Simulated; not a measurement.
# Mn_Al in AlH₃: formation energy and charge states

Mn on an Al site (Mn_Al) in AlH₃ (R3̄c), in a supercell of 64 atoms. The energies are LDA results of an electronic-structure code. Formation energies are given with chemical potentials of the pure elements. For Al that is the Al-rich limit. Other conditions shift all charge states alike, by an amount that depends on the compounds of Mn too. The solid line is the lowest formation energy, dotted lines continue each charge state, and the slope is the charge.

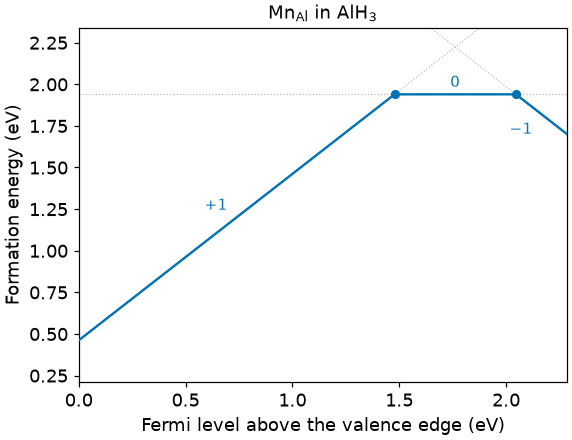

**Which charge state is the lowest with the Fermi level 0.5 eV above the valence edge, and what does the defect cost there?** +1, at 0.96 eV.

**Where is the level ε(0/−1)?** 2.05 eV above the valence edge, which is 0.24 eV below the conduction edge.

**Does it act as a donor or an acceptor when the Fermi level is in the middle of the gap?** As a donor: it is positively charged.

Charge states from +1 to −1 were run. The corrections for finite cell size reach 0.32 eV. The gap of 2.29 eV is that of LDA, which is as a rule too small; with a hybrid functional levels can move by several tenths of an eV too. The chemical potential of Mn is that of the pure element; where a compound with the host's elements holds it more firmly, the true limit is lower, which raises all these energies alike and leaves the levels alone. The host's structure is taken as given; whether AlH₃ has it at room conditions isn't tested.

Unless a measurement is named, the values are calculated.

Wall times in the study that this comes from, which may hold more runs than are used here, all on 4 threads of Arm Neoverse V1, shared host:

| run | level | formula | atoms | charge | k-mesh | cutoff | runs | wall time |
| --- | --- | --- | --- | --- | --- | --- | --- | --- |
| cell relaxation | LDA | AlH3 | 8 | 0 | 8×8×8 | 420 eV | 1 | 6.3 s |
| SCF | LDA | AlH3 | 8 | 0 | 8×8×8 | 420 eV | 1 | 0.72 s |
| SCF | LDA | AlH3 | 64 | 0 | 1×1×1 | 420 eV | 1 | 0.98 s |
| relaxation of atoms | LDA | AlH3 | 64 | 0 | 1×1×1 | 420 eV | 2 | 2.9 to 5.2 s each |
| relaxation of atoms | LDA, spin-polarised | MnAl15H48 | 64 | -1 to +1 | 1×1×1 | 420 eV | 3 | 23 s to 1.9 min each |
| relaxation of atoms | LDA | MnAl15H48 | 64 | 0 | 1×1×1 | 420 eV | 1 | 11 s |
| relaxation of atoms and bands | LDA | AlH3 | 8 | 0 | 2×2×2 | 420 eV | 1 | 2.5 s |
| SCF and fields at the nuclei | LDA, spin-polarised | MnAl15H48 | 64 | -1 to +1 | 2×2×2 | 420 eV | 3 | 47 to 50 s each |
| SCF | LDA | MnAl15H48 | 64 | 0 | 2×2×2 | 420 eV | 3 | 12 to 22 s each |
| SCF and bands | LDA | AlH3 | 8 | 0 | 4×4×4 | 420 eV | 1 | 2.1 s |
| place-levels (post-processing) | LDA | MnAl15H48 | 64 | 0 | – | – | 1 | 0.45 s |

Each time is that of one step. Some steps read the files of earlier runs, which need not all be listed here.
